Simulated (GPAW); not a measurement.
**K2S (Fm-3m): refractive index against wavelength**

The refractive index of K2S (Fm-3m) below the direct gap (2.60 eV on the mesh) is read from one computed spectrum, n = √(Re ε).

Cell: a, b, c = 5.226, 5.226, 5.226 Å (primitive vectors), 3 atoms.

Method: GPAW 26.7.0, PBE, RPA, k-mesh 8×8×8, local fields up to 60 eV, Lorentzian half width 0.1 eV.

Launch of the response step: `OMP_NUM_THREADS=1 python df.py`. The run took 2.1 min, its band step included, on 1 thread of Arm Neoverse V2 (shared host).

| wavelength (nm) | photon energy E (eV) | n |
| --- | --- | --- |
| 3000 | 0.413 | 1.6775 |
| 2000 | 0.620 | 1.6813 |
| 1550 | 0.800 | ? |
| 1310 | 0.946 | 1.6908 |
| 1064 | 1.165 | 1.7000 |
| 850 | 1.459 | 1.7166 |
| 700 | 1.771 | 1.7415 |

In the single-oscillator model n² − 1 = E₀E_d/(E₀² − E²), so 1/(n² − 1) = E₀/E_d − E²/(E₀E_d) is linear in E².

Working, on the rows shown:

| x = E² (eV²) | y = 1/(n² − 1) |
| --- | --- |
| 0.170801 | 0.551266 |
| 0.384302 | 0.547414 |
| 0.895757 | 0.53798 |
| 1.35784 | 0.529101 |
| 2.12762 | 0.513686 |
| 3.13716 | 0.491927 |

Means: x̄ = 1.3456, ȳ = 0.52856. Σ(x − x̄)(y − ȳ) = -0.1263, Σ(x − x̄)² = 6.328. Slope = -0.1263 / 6.328 = -0.01996; intercept = ȳ − slope · x̄ = 0.55542. Turned back into n, the line misses the rows shown by at most 0.001.

Question: What does the fit predict for the withheld row, and how well does it do?

Answer: At x = 0.63984 the line gives y = 0.54265, that is 1.6861. The run gave 1.6860, so the interpolation is off by 6.6e-05, 0.1 % of the range in the table.

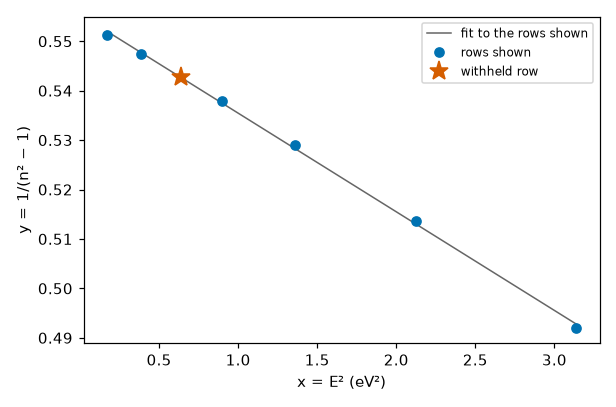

Refitted with all rows, the slope is -0.01996 and the intercept 0.55543. These give E₀ = √(intercept/−slope) = 5.27 eV and E_d = E₀/intercept = 9.5 eV; E₀ is 2.0 times the direct gap. The electronic limit at long wavelengths, without lattice vibrations, is n = √(1 + 1/intercept) = 1.673. Excitons are left out; PBE gaps are as a rule too small. The values come from a sum over the points of one k-mesh and carry its error, which grows as the direct gap shrinks.
